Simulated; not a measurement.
# BH₄ (doublet): the correlation ladder at distance B1–H4 along a hydrogen transfer = 1.110 Å, cc-pVDZ

Aim: climb from Hartree-Fock through coupled cluster and multireference methods for BH₄ (doublet) at one geometry and basis, and see what each rung misses.

Method: cc-pVDZ, core rule «outside noble gas», up to 1 orbitals frozen; program: unnamed code, Gaussian basis.

To be run: UHF; CCSD(T) on ROHF; CCSD(T) on UHF; BCCD(T) on ROHF; CISD; CCSDT(Q) on ROHF; CCSDT(Q) on UHF; CCSDTQ on ROHF; CCSDTQ on UHF; CASSCF and MRCISD+Q, 3 electrons in 3 orbitals; CASSCF and NEVPT2, 3 electrons in 3 orbitals; Full CI.

6 further runs of the same task are left out: 6 for a known fault of the program.

### 1 The system

The geometry derives from fragments relaxed apart (PBE0/def2-TZVP) and kept rigid, so it is no stationary point. A hydrogen atom is moved between rigid fragments.

5 atoms, charge 0, spin multiplicity 2.

Atoms are counted from 1 here; the program's logs count them from 0.

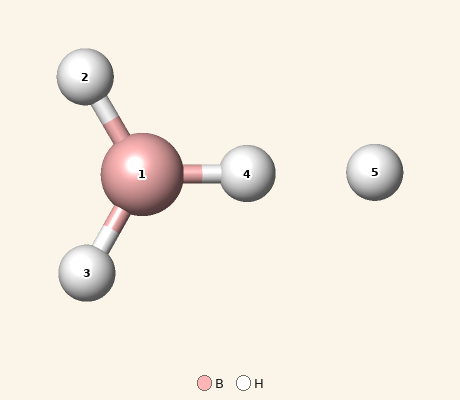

The geometry (boron pink, hydrogen white); atoms are numbered from 1 in the order of the file.

In the tables R marks a restricted open-shell determinant and U an unrestricted one; 'pair' is the active space of 3 electrons in 3 orbitals; energies count from the table's Hartree-Fock row.

### 2 UHF

The input, in.yaml:

```yaml
crystal:
  periodic: [false, false, false]
  atoms:
    - {symbol: B, position_ang: [-0.161589, 0.000000, 0.000000]}
    - {symbol: H, position_ang: [-0.758322, 1.033571, 0.000000]}
    - {symbol: H, position_ang: [-0.758322, -1.033571, 0.000000]}
    - {symbol: H, position_ang: [0.948411, 0.000000, 0.000000]}
    - {symbol: H, position_ang: [2.301411, 0.000000, 0.000000]}
basis:
  gaussian: {orbitals: cc-pVDZ}
magnetization: {spin_polarized: true, initial_magnetization: 1}
hamiltonian: {xc: hf}
output: {orbitals: {seedname: orbitals}}
```

Started as:

```bash
$ dft run in.yaml --threads 1 --pin off --events-out ev --progress --plain --max-ram 2816MiB --backend cpu
```

Output:

```text
Functional definition: HF
  name "HF"
  cite "Fock, Z. Phys. 61, 126 (1930) doi:10.1007/BF01340294"
  parent pbe
  exchange = exact_x
  correlation = 0
305 factors; integrals over basis functions are off by at most 1.1e-3 eV
mean field evaluation 1: about -729.9665 eV, gradient 8.8e0 eV
mean field evaluation 2: about -729.9662 eV, gradient 8.8e0 eV
mean field evaluation 4: about -731.0471 eV, gradient 9.3e-1 eV
mean field evaluation 8: about -731.0676 eV, gradient 1.8e-3 eV
mean field -731.06760700 eV, -26.8662390219 hartree, gradient 1.2e-5 eV, S^2 0.753702; 0 other end points of the search recorded, 0 dependent functions left out
reference -731.06760700 eV, -26.8662390219 hartree; 5, 4 occupied and 29, 30 virtual orbitals, 305 factors
Total energy: -731.06760700 eV, -26.8662390219 hartree
```

Run time: 0.16 s. Hardware: 1 thread of AMD EPYC 7R13, shared host.

From the report: ⟨S²⟩ of the determinant 0.754 (pure doublet: 0.75).

### 3 CCSD(T) on ROHF

in.yaml, as its differences from that of step 2:

```diff
@@ -10,4 +10,3 @@
   gaussian: {orbitals: cc-pVDZ}
-magnetization: {spin_polarized: true, initial_magnetization: 1}
-hamiltonian: {xc: hf}
-output: {orbitals: {seedname: orbitals}}
+magnetization: {spin_polarized: false, initial_magnetization: 1}
+correlation: {method: ccsd_t, electrons: outside_noble_gas}
```

Same command.

Output, cut to the lines that bear on the results:

```text
Functional definition: HF
  name "HF"
  cite "Fock, Z. Phys. 61, 126 (1930) doi:10.1007/BF01340294"
  parent pbe
[...]
305 factors; integrals over basis functions are off by at most 1.1e-3 eV
[...]
mean field -731.03165351 eV, -26.8649177553 hartree, gradient 2.7e-6 eV, S^2 0.750000; 0 other end points of the search recorded, 0 dependent functions left out
1 core orbitals not correlated: weight in the atoms' cores, before any rotation towards them, 1.000 or more for the frozen orbitals, at most 0.000 for the correlated occupied ones
reference -731.03165351 eV, -26.8649177553 hartree; 4, 3 occupied and 29, 30 virtual orbitals, 305 factors
second order -2.60788799 eV of doubles, -0.02138797 eV of singles
cycle   1  -3.13958174 eV  change   -5.1e-1 eV  update   4.6e-2
[...]
cycle   9  -3.31589966 eV  change    3.7e-6 eV  update   4.4e-6
perturbative correction -0.04604081 eV, -0.0016919686 hartree
Total energy: -734.39359398 eV, -26.9884667890 hartree
```

Run time: 0.48 s. Hardware: 1 thread of AMD EPYC 7R13, shared host.

From the report: correlation -3.3619 eV; T1 0.014; largest double amplitude 0.04.

### 4 CCSD(T) on UHF

in.yaml, as its differences from that of step 3:

```diff
@@ -10,3 +10,3 @@
   gaussian: {orbitals: cc-pVDZ}
-magnetization: {spin_polarized: false, initial_magnetization: 1}
+magnetization: {spin_polarized: true, initial_magnetization: 1}
 correlation: {method: ccsd_t, electrons: outside_noble_gas}
```

The command is unchanged.

Output, cut to the lines that bear on the results:

```text
Functional definition: HF
  name "HF"
  cite "Fock, Z. Phys. 61, 126 (1930) doi:10.1007/BF01340294"
  parent pbe
[...]
305 factors; integrals over basis functions are off by at most 1.1e-3 eV
[...]
mean field -731.06760700 eV, -26.8662390219 hartree, gradient 2.3e-6 eV, S^2 0.753702; 1 other end points of the search recorded, 0 dependent functions left out
1 core orbitals not correlated: weight in the atoms' cores, before any rotation towards them, 1.000 or more for the frozen orbitals, at most 0.000 for the correlated occupied ones
reference -731.06760700 eV, -26.8662390219 hartree; 4, 3 occupied and 29, 30 virtual orbitals, 305 factors
second order -2.59863295 eV of doubles, -0.00000000 eV of singles
cycle   1  -3.10632208 eV  change   -5.1e-1 eV  update   4.5e-2
[...]
cycle   9  -3.28032953 eV  change    3.8e-6 eV  update   3.9e-6
perturbative correction -0.04568873 eV, -0.0016790298 hartree
Total energy: -734.39362526 eV, -26.9884679384 hartree
```

Run time: 0.52 s. Hardware: 1 thread of AMD EPYC 7R13, shared host.

From the report: ⟨S²⟩ of the determinant 0.754 (pure doublet: 0.75); correlation -3.3260 eV; T1 0.008; largest double amplitude 0.04.

### 5 BCCD(T) on ROHF

in.yaml, as its differences from that of step 4:

```diff
@@ -10,3 +10,3 @@
   gaussian: {orbitals: cc-pVDZ}
-magnetization: {spin_polarized: true, initial_magnetization: 1}
-correlation: {method: ccsd_t, electrons: outside_noble_gas}
+magnetization: {spin_polarized: false, initial_magnetization: 1}
+correlation: {method: bccd_t, electrons: outside_noble_gas}
```

Same command.

Output, cut to the lines that bear on the results:

```text
Functional definition: HF
  name "HF"
  cite "Fock, Z. Phys. 61, 126 (1930) doi:10.1007/BF01340294"
  parent pbe
[...]
305 factors; integrals over basis functions are off by at most 1.1e-3 eV
[...]
mean field -731.03165351 eV, -26.8649177553 hartree, gradient 2.7e-6 eV, S^2 0.750000; 0 other end points of the search recorded, 0 dependent functions left out
1 core orbitals not correlated: weight in the atoms' cores, before any rotation towards them, 1.000 or more for the frozen orbitals, at most 0.000 for the correlated occupied ones
reference -731.03165351 eV, -26.8649177553 hartree; 4, 3 occupied and 29, 30 virtual orbitals, 305 factors
second order -2.60788799 eV of doubles, -0.02138797 eV of singles
cycle   1  -3.14591855 eV  change   -5.2e-1 eV  update   4.6e-2
[...]
cycle   9  -3.31527454 eV  change    3.5e-6 eV  update   4.5e-6
perturbative correction -0.04665908 eV, -0.0017146897 hartree
Total energy: -734.39358713 eV, -26.9884665372 hartree
```

It took 0.82 s on 1 thread of AMD EPYC 7R13, shared host.

From the report: correlation -3.3619 eV; largest double amplitude 0.04.

### 6 CISD

in.yaml, as its differences from that of step 5:

```diff
@@ -11,2 +11,2 @@
 magnetization: {spin_polarized: false, initial_magnetization: 1}
-correlation: {method: bccd_t, electrons: outside_noble_gas}
+correlation: {active_space: {ras: {orbitals: [3, 1, 29], electrons: 7, max_holes: 2, max_particles: 2}, fixed_orbitals: true}}
```

The command is unchanged.

Output:

```text
Functional definition: HF
  name "HF"
  cite "Fock, Z. Phys. 61, 126 (1930) doi:10.1007/BF01340294"
  parent pbe
  exchange = exact_x
  correlation = 0
305 factors; integrals over basis functions are off by at most 1.1e-3 eV
mean field evaluation 1: about -729.9334 eV, gradient 1.1e1 eV
mean field evaluation 2: about -729.9331 eV, gradient 1.1e1 eV
mean field evaluation 4: about -731.0250 eV, gradient 6.9e-1 eV
mean field evaluation 8: about -731.0317 eV, gradient 2.4e-4 eV
mean field -731.03165351 eV, -26.8649177553 hartree, gradient 2.7e-6 eV, S^2 0.750000; 0 other end points of the search recorded, 0 dependent functions left out
reference -731.03165351 eV, -26.8649177553 hartree; 5, 4 occupied and 29, 30 virtual orbitals, 305 factors
state -734.24180622 eV, -26.9828886915 hartree
Total energy: -734.24180622 eV, -26.9828886915 hartree
```

Run time: 0.54 s. Hardware: 1 thread of AMD EPYC 7R13, shared host.

From the report: 6,194 determinants.

### 7 CCSDT(Q) on ROHF

in.yaml, as its differences from that of step 6:

```diff
@@ -11,2 +11,2 @@
 magnetization: {spin_polarized: false, initial_magnetization: 1}
-correlation: {active_space: {ras: {orbitals: [3, 1, 29], electrons: 7, max_holes: 2, max_particles: 2}, fixed_orbitals: true}}
+correlation: {method: ccsdt_q, electrons: outside_noble_gas}
```

Same command.

Output, cut to the lines that bear on the results:

```text
Functional definition: HF
  name "HF"
  cite "Fock, Z. Phys. 61, 126 (1930) doi:10.1007/BF01340294"
  parent pbe
[...]
604 factors; integrals over basis functions are off by at most 2.1e-7 eV
[...]
mean field -731.03165751 eV, -26.8649179024 hartree, gradient 2.7e-6 eV, S^2 0.750000; 0 other end points of the search recorded, 0 dependent functions left out
1 core orbitals not correlated: weight in the atoms' cores, before any rotation towards them, 1.000 or more for the frozen orbitals, at most 0.000 for the correlated occupied ones
reference -731.03165751 eV, -26.8649179024 hartree; 4, 3 occupied and 29, 30 virtual orbitals, 604 factors
second order -2.60790286 eV of doubles, -0.02138797 eV of singles
cycle   1  -3.13956903 eV  change   -5.1e-1 eV  update   4.9e-2
[...]
cycle  13  -3.37274785 eV  change    1.6e-7 eV  update   4.4e-7
perturbative correction -0.00104962 eV, -0.0000385730 hartree
Total energy: -734.40545498 eV, -26.9889026726 hartree
```

It took 4.7 s on 1 thread of AMD EPYC 7R13, shared host.

From the report: correlation -3.3738 eV; T1 0.015; largest double amplitude 0.04.

### 8 CCSDT(Q) on UHF

in.yaml, as its differences from that of step 7:

```diff
@@ -10,3 +10,3 @@
   gaussian: {orbitals: cc-pVDZ}
-magnetization: {spin_polarized: false, initial_magnetization: 1}
+magnetization: {spin_polarized: true, initial_magnetization: 1}
 correlation: {method: ccsdt_q, electrons: outside_noble_gas}
```

The command is unchanged.

Output, cut to the lines that bear on the results:

```text
Functional definition: HF
  name "HF"
  cite "Fock, Z. Phys. 61, 126 (1930) doi:10.1007/BF01340294"
  parent pbe
[...]
604 factors; integrals over basis functions are off by at most 2.1e-7 eV
[...]
mean field -731.06761089 eV, -26.8662391649 hartree, gradient 2.3e-6 eV, S^2 0.753702; 1 other end points of the search recorded, 0 dependent functions left out
1 core orbitals not correlated: weight in the atoms' cores, before any rotation towards them, 1.000 or more for the frozen orbitals, at most 0.000 for the correlated occupied ones
reference -731.06761089 eV, -26.8662391649 hartree; 4, 3 occupied and 29, 30 virtual orbitals, 604 factors
second order -2.59864808 eV of doubles, -0.00000000 eV of singles
cycle   1  -3.10630964 eV  change   -5.1e-1 eV  update   4.8e-2
[...]
cycle  13  -3.33681792 eV  change    1.6e-7 eV  update   4.2e-7
perturbative correction -0.00105351 eV, -0.0000387160 hartree
Total energy: -734.40548233 eV, -26.9889036778 hartree
```

Wall time 4.1 s (1 thread of AMD EPYC 7R13, shared host).

From the report: ⟨S²⟩ of the determinant 0.754 (pure doublet: 0.75); correlation -3.3379 eV; T1 0.008; largest double amplitude 0.04.

### 9 CCSDTQ on ROHF

in.yaml, as its differences from that of step 8:

```diff
@@ -10,3 +10,3 @@
   gaussian: {orbitals: cc-pVDZ}
-magnetization: {spin_polarized: true, initial_magnetization: 1}
-correlation: {method: ccsdt_q, electrons: outside_noble_gas}
+magnetization: {spin_polarized: false, initial_magnetization: 1}
+correlation: {method: ccsdtq, electrons: outside_noble_gas}
```

Started as:

```bash
$ dft run in.yaml --threads 2 --pin off --events-out ev --progress --plain --max-ram 16896MiB --backend cuda --devices 0, --max-vram 18GiB
```

Output, cut to the lines that bear on the results:

```text
Functional definition: HF
  name "HF"
  cite "Fock, Z. Phys. 61, 126 (1930) doi:10.1007/BF01340294"
  parent pbe
[...]
604 factors; integrals over basis functions are off by at most 2.1e-7 eV
[...]
mean field -731.03165751 eV, -26.8649179024 hartree, gradient 2.7e-6 eV, S^2 0.750000; 0 other end points of the search recorded, 0 dependent functions left out
1 core orbitals not correlated: weight in the atoms' cores, before any rotation towards them, 1.000 or more for the frozen orbitals, at most 0.000 for the correlated occupied ones
reference -731.03165751 eV, -26.8649179024 hartree; 4, 3 occupied and 29, 30 virtual orbitals, 604 factors
second order -2.60790286 eV of doubles, -0.02138797 eV of singles
cycle   1  -3.13956999 eV  change   -5.1e-1 eV  update   4.9e-2
[...]
cycle  13  -3.37401875 eV  change   -3.8e-7 eV  update   8.5e-7
Total energy: -734.40567626 eV, -26.9889108045 hartree
```

It took 7.5 s on 1 × H100 (card shared with other runs) with 2 threads of AMD EPYC 7R13, shared host; peak host memory 0.85 GiB.

From the report: correlation -3.3740 eV; T1 0.015; largest double amplitude 0.04.

[end of part 1 of 2]
